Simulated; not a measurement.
# AlLiH (doublet): wave-function methods side by side at scale of all distances = 1.321, cc-pVDZ

Aim: climb from Hartree-Fock through coupled cluster and multireference methods for AlLiH (doublet) at one geometry and basis, and see what each rung misses.

The runs use an electronic-structure code, Gaussian basis; cc-pVDZ, core rule «outside noble gas», up to 6 orbitals frozen.

Plan: UHF; CCSD(T) on ROHF; CCSD(T) on UHF; BCCD(T) on ROHF; CISD as a restricted active space (open shells left free, so some higher excitations enter); CCSDT(Q) on ROHF; CCSDT(Q) on UHF; CASSCF and MRCISD+Q, 3 electrons in 3 orbitals; CASSCF and NEVPT2, 3 electrons in 3 orbitals; Full CI.

26 further runs of the same task are left out: 16 for a known fault of the program, 8 that didn't finish, 2 set aside as unsound or not needed. Runs told in other sessions of the task aren't counted.

### 1 The geometry

The geometry derives from a PBE0/def2-TZVP stationary point (not a proven minimum). All distances are scaled together.

3 atoms, charge 0, spin multiplicity 2.

Atoms are counted from 1 here; the program's logs count them from 0.

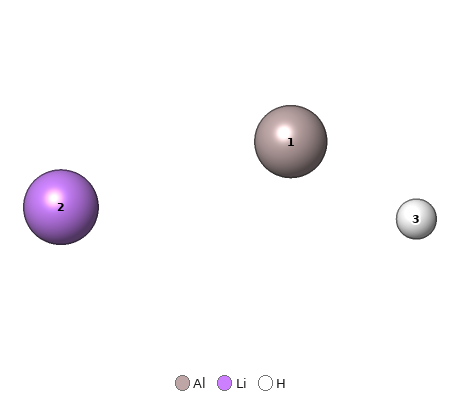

The structure; aluminium light grey, lithium purple, hydrogen white; atoms are numbered from 1 in the order of the file.

In the tables R marks a restricted open-shell determinant and U an unrestricted one; 'pair' is the active space of 3 electrons in 3 orbitals; energies count from the table's Hartree-Fock row.

### 2 UHF

in.yaml

```yaml
crystal:
  periodic: [false, false, false]
  atoms:
    - {symbol: Al, position_ang: [0.000000, -0.109875, 0.642530]}
    - {symbol: Li, position_ang: [0.000000, 0.234356, -2.823496]}
    - {symbol: H, position_ang: [0.000000, 1.327403, 2.243619]}
basis:
  gaussian: {orbitals: cc-pVDZ}
magnetization: {spin_polarized: true, initial_magnetization: 1}
hamiltonian: {xc: hf}
output: {orbitals: {seedname: orbitals}}
```

Launch:

```
$ dft run in.yaml --threads 1 --pin off --events-out ev --progress --plain --max-ram 2393MiB
```

Log:

```text
Functional definition: HF
  name "HF"
  cite "Fock, Z. Phys. 61, 126 (1930) doi:10.1007/BF01340294"
  parent pbe
  exchange = exact_x
  correlation = 0
354 factors; integrals over basis functions are off by at most 1.3e-3 eV
mean field evaluation 1: about -6798.3811 eV, gradient 5.6e0 eV
mean field evaluation 2: about -6798.3867 eV, gradient 5.6e0 eV
mean field evaluation 4: about -6799.0558 eV, gradient 8.1e-1 eV
mean field evaluation 8: about -6799.0986 eV, gradient 2.7e-1 eV
mean field evaluation 16: about -6799.1114 eV, gradient 2.2e-5 eV
mean field evaluation 32: about -6798.8744 eV, gradient 1.2e0 eV
mean field evaluation 64: about -6798.2523 eV, gradient 2.7e0 eV
mean field evaluation 96: about -6798.2015 eV, gradient 2.4e0 eV
mean field evaluation 128: about -6798.0096 eV, gradient 1.4e-1 eV
mean field evaluation 160: about -6778.1923 eV, gradient 1.6e1 eV
mean field evaluation 192: about -6788.1796 eV, gradient 1.2e1 eV
mean field evaluation 224: about -6798.0006 eV, gradient 9.8e-1 eV
mean field -6799.11143176 eV, -249.8627365139 hartree, gradient 2.2e-5 eV, S^2 0.852554; 3 other end points of the search recorded, 0 dependent functions left out
reference -6799.11143176 eV, -249.8627365139 hartree; 9, 8 occupied and 28, 29 virtual orbitals, 354 factors
Total energy: -6799.11143176 eV, -249.8627365139 hartree
```

It took 0.69 s on 1 thread of Intel Xeon at 2.60GHz, shared host.

From the report: ⟨S²⟩ of the determinant 0.853 (pure doublet: 0.75).

### 3 CCSD(T) on ROHF

in.yaml, as its differences from that of step 2:

```diff
@@ -8,4 +8,4 @@
   gaussian: {orbitals: cc-pVDZ}
-magnetization: {spin_polarized: true, initial_magnetization: 1}
-hamiltonian: {xc: hf}
-output: {orbitals: {seedname: orbitals}}
+magnetization: {spin_polarized: false, initial_magnetization: 1}
+correlation: {method: ccsd_t, electrons: outside_noble_gas}
+output: {forces: true}
```

The command is unchanged.

Log, cut to the lines that bear on the results:

```text
Functional definition: HF
  name "HF"
  cite "Fock, Z. Phys. 61, 126 (1930) doi:10.1007/BF01340294"
  parent pbe
[...]
354 factors; integrals over basis functions are off by at most 1.3e-3 eV
[...]
mean field -6799.02975872 eV, -249.8597350851 hartree, gradient 1.6e-6 eV, S^2 0.750000; 9 other end points of the search recorded, 0 dependent functions left out
[...]
determinant -6799.02975872 eV, -249.8597350851 hartree, with singles and doubles -6801.26831070 eV, -249.9420003529 hartree
determinant -6797.94636712 eV, -249.8199211780 hartree, with singles and doubles -6800.35542455 eV, -249.9084524057 hartree
determinant -6797.84111590 eV, -249.8160532670 hartree, with singles and doubles -6800.15316200 eV, -249.9010193940 hartree
determinant -6796.44001702 eV, -249.7645638331 hartree, with singles and doubles -6799.24461983 eV, -249.8676310852 hartree
determinant -6795.96772854 eV, -249.7472075516 hartree, with singles and doubles -6798.32480404 eV, -249.8338284783 hartree
6 core orbitals not correlated: weight in the atoms' cores, before any rotation towards them, 1.000 or more for the frozen orbitals, at most 0.000 for the correlated occupied ones
reference -6799.02975872 eV, -249.8597350851 hartree; 3, 2 occupied and 28, 29 virtual orbitals, 354 factors
second order -1.54136529 eV of doubles, -0.00985838 eV of singles
cycle   1  -2.23725234 eV  change    1.3e-3 eV  update   3.9e-3
[...]
cycle  14  -2.23774493 eV  change    5.8e-9 eV  update   3.4e-7
perturbative correction -0.05976449 eV, -0.0021963044 hartree
[...]
Total energy: -6801.32726814 eV, -249.9441669988 hartree
Atom 0 at     0.000000    -0.109875     0.642530 Å, force     0.000000     1.210362     1.192244 eV/Å
Atom 1 at     0.000000     0.234356    -2.823496 Å, force     0.000000     0.027813     0.334151 eV/Å
Atom 2 at     0.000000     1.327403     2.243619 Å, force     0.000000    -1.238174    -1.526394 eV/Å
Dipole moment:    -0.000000    -0.364051    -0.872834 e Å
```

Wall time 2.1 s (1 thread of Intel Xeon at 2.60GHz, shared host).

From the report: correlation -2.2975 eV; T1 0.062; largest double amplitude 0.09.

### 4 CCSD(T) on UHF

in.yaml, as its differences from that of step 3:

```diff
@@ -8,3 +8,3 @@
   gaussian: {orbitals: cc-pVDZ}
-magnetization: {spin_polarized: false, initial_magnetization: 1}
+magnetization: {spin_polarized: true, initial_magnetization: 1}
 correlation: {method: ccsd_t, electrons: outside_noble_gas}
```

Launched as before.

Log, cut to the lines that bear on the results:

```text
Functional definition: HF
  name "HF"
  cite "Fock, Z. Phys. 61, 126 (1930) doi:10.1007/BF01340294"
  parent pbe
[...]
354 factors; integrals over basis functions are off by at most 1.3e-3 eV
[...]
mean field -6799.11143176 eV, -249.8627365139 hartree, gradient 4.4e-6 eV, S^2 0.852554; 13 other end points of the search recorded, 0 dependent functions left out
determinant -6799.11143176 eV, -249.8627365139 hartree, with singles and doubles -6801.27353309 eV, -249.9421922725 hartree
determinant -6798.17213752 eV, -249.8282180872 hartree, with singles and doubles -6800.28618671 eV, -249.9059079619 hartree
determinant -6798.01136937 eV, -249.8223099668 hartree, with singles and doubles -6800.35977586 eV, -249.9086123136 hartree
determinant -6797.90394413 eV, -249.8183621620 hartree, with singles and doubles -6800.09934168 eV, -249.8990415338 hartree
[...]
6 core orbitals not correlated: weight in the atoms' cores, before any rotation towards them, 1.000 or more for the frozen orbitals, at most 0.000 for the correlated occupied ones
reference -6799.11143176 eV, -249.8627365139 hartree; 3, 2 occupied and 28, 29 virtual orbitals, 354 factors
second order -1.45265103 eV of doubles, -0.00000000 eV of singles
cycle   1  -2.15152089 eV  change   -2.8e-2 eV  update   1.7e-2
[...]
cycle  18  -2.15829535 eV  change    3.0e-8 eV  update   2.7e-7
perturbative correction -0.05784075 eV, -0.0021256084 hartree
[...]
Total energy: -6801.32756786 eV, -249.9441780135 hartree
Atom 0 at     0.000000    -0.109875     0.642530 Å, force    -0.000000     1.212580     1.193395 eV/Å
Atom 1 at     0.000000     0.234356    -2.823496 Å, force    -0.000000     0.027561     0.334716 eV/Å
Atom 2 at     0.000000     1.327403     2.243619 Å, force     0.000000    -1.240140    -1.528111 eV/Å
Dipole moment:     0.000000    -0.363771    -0.872373 e Å
```

Wall time 2.6 s (1 thread of Intel Xeon at 2.60GHz, shared host).

From the report: ⟨S²⟩ of the determinant 0.853 (pure doublet: 0.75); correlation -2.2161 eV; T1 0.052; largest double amplitude 0.09.

### 5 BCCD(T) on ROHF

in.yaml, as its differences from that of step 4:

```diff
@@ -8,4 +8,3 @@
   gaussian: {orbitals: cc-pVDZ}
-magnetization: {spin_polarized: true, initial_magnetization: 1}
-correlation: {method: ccsd_t, electrons: outside_noble_gas}
-output: {forces: true}
+magnetization: {spin_polarized: false, initial_magnetization: 1}
+correlation: {method: bccd_t, electrons: outside_noble_gas}
```

Launched as before.

Log, cut to the lines that bear on the results:

```text
Functional definition: HF
  name "HF"
  cite "Fock, Z. Phys. 61, 126 (1930) doi:10.1007/BF01340294"
  parent pbe
[...]
354 factors; integrals over basis functions are off by at most 1.3e-3 eV
[...]
mean field -6799.02975872 eV, -249.8597350851 hartree, gradient 1.6e-6 eV, S^2 0.750000; 9 other end points of the search recorded, 0 dependent functions left out
[...]
determinant -6799.02975872 eV, -249.8597350851 hartree, with singles and doubles -6801.26831070 eV, -249.9420003529 hartree
determinant -6797.94636712 eV, -249.8199211780 hartree, with singles and doubles -6800.35542455 eV, -249.9084524057 hartree
determinant -6797.84111590 eV, -249.8160532670 hartree, with singles and doubles -6800.15316200 eV, -249.9010193940 hartree
determinant -6796.44001702 eV, -249.7645638331 hartree, with singles and doubles -6799.24461983 eV, -249.8676310852 hartree
determinant -6795.96772854 eV, -249.7472075516 hartree, with singles and doubles -6798.32480404 eV, -249.8338284783 hartree
6 core orbitals not correlated: weight in the atoms' cores, before any rotation towards them, 1.000 or more for the frozen orbitals, at most 0.000 for the correlated occupied ones
reference -6799.02975872 eV, -249.8597350851 hartree; 3, 2 occupied and 28, 29 virtual orbitals, 354 factors
second order -1.54136529 eV of doubles, -0.00985838 eV of singles
cycle   1  -2.24383713 eV  change   -5.3e-3 eV  update   1.4e-2
[...]
cycle  14  -2.23265559 eV  change   -7.2e-7 eV  update   3.2e-6
perturbative correction -0.06509039 eV, -0.0023920277 hartree
Total energy: -6801.32750470 eV, -249.9441756922 hartree
```

Wall time 1.7 s (1 thread of Intel Xeon at 2.60GHz, shared host).

From the report: correlation -2.2977 eV; largest double amplitude 0.08.

### 6 CISD as a restricted active space (open shells left free, so some higher excitations enter)

in.yaml, as its differences from that of step 5:

```diff
@@ -9,2 +9,2 @@
 magnetization: {spin_polarized: false, initial_magnetization: 1}
-correlation: {method: bccd_t, electrons: outside_noble_gas}
+correlation: {active_space: {ras: {orbitals: [2, 1, 28], electrons: 5, max_holes: 2, max_particles: 2}, fixed_orbitals: true}}
```

The command is unchanged.

Log:

```text
Functional definition: HF
  name "HF"
  cite "Fock, Z. Phys. 61, 126 (1930) doi:10.1007/BF01340294"
  parent pbe
  exchange = exact_x
  correlation = 0
354 factors; integrals over basis functions are off by at most 1.3e-3 eV
mean field evaluation 1: about -6798.3853 eV, gradient 7.6e0 eV
mean field evaluation 2: about -6798.3906 eV, gradient 7.6e0 eV
mean field evaluation 4: about -6799.0128 eV, gradient 6.7e-1 eV
mean field evaluation 8: about -6799.0269 eV, gradient 2.0e-1 eV
mean field evaluation 16: about -6799.0298 eV, gradient 1.6e-6 eV
mean field evaluation 32: about -6797.9353 eV, gradient 9.0e-1 eV
mean field -6799.02975872 eV, -249.8597350851 hartree, gradient 1.6e-6 eV, S^2 0.750000; 6 other end points of the search recorded, 0 dependent functions left out
reference -6799.02975872 eV, -249.8597350851 hartree; 9, 8 occupied and 28, 29 virtual orbitals, 354 factors
state -6801.17480187 eV, -249.9385639669 hartree
Total energy: -6801.17480187 eV, -249.9385639669 hartree
```

Run time: 0.57 s. Hardware: 1 thread of Intel Xeon at 2.60GHz, shared host.

From the report: 4,981 determinants.

### 7 CCSDT(Q) on ROHF

in.yaml, as its differences from that of step 6:

```diff
@@ -9,2 +9,2 @@
 magnetization: {spin_polarized: false, initial_magnetization: 1}
-correlation: {active_space: {ras: {orbitals: [2, 1, 28], electrons: 5, max_holes: 2, max_particles: 2}, fixed_orbitals: true}}
+correlation: {method: ccsdt_q, electrons: outside_noble_gas}
```

The command is unchanged.

Log, cut to the lines that bear on the results:

```text
Functional definition: HF
  name "HF"
  cite "Fock, Z. Phys. 61, 126 (1930) doi:10.1007/BF01340294"
  parent pbe
[...]
667 factors; integrals over basis functions are off by at most 1.6e-7 eV
[...]
mean field -6799.02976027 eV, -249.8597351421 hartree, gradient 1.6e-6 eV, S^2 0.750000; 9 other end points of the search recorded, 0 dependent functions left out
[...]
determinant -6799.02976027 eV, -249.8597351421 hartree, with singles and doubles -6801.26832389 eV, -249.9420008376 hartree
determinant -6797.94637831 eV, -249.8199215895 hartree, with singles and doubles -6800.35543718 eV, -249.9084528700 hartree
determinant -6797.84112814 eV, -249.8160537171 hartree, with singles and doubles -6800.15317910 eV, -249.9010200224 hartree
determinant -6796.44002276 eV, -249.7645640439 hartree, with singles and doubles -6799.24463014 eV, -249.8676314640 hartree
determinant -6795.96774332 eV, -249.7472080947 hartree, with singles and doubles -6798.32482977 eV, -249.8338294238 hartree
6 core orbitals not correlated: weight in the atoms' cores, before any rotation towards them, 1.000 or more for the frozen orbitals, at most 0.000 for the correlated occupied ones
reference -6799.02976027 eV, -249.8597351421 hartree; 3, 2 occupied and 28, 29 virtual orbitals, 667 factors
second order -1.54141108 eV of doubles, -0.00985855 eV of singles
cycle   1  -1.95802594 eV  change   -4.1e-1 eV  update   8.3e-2
[...]
cycle  23  -2.32428199 eV  change    7.6e-8 eV  update   5.8e-7
perturbative correction -0.00206966 eV, -0.0000760584 hartree
Total energy: -6801.35611192 eV, -249.9452269882 hartree
```

Wall time 5.5 s (1 thread of Intel Xeon at 2.60GHz, shared host).

From the report: correlation -2.3264 eV; T1 0.065; largest double amplitude 0.10.

(Part 1 of 2 ends here.)
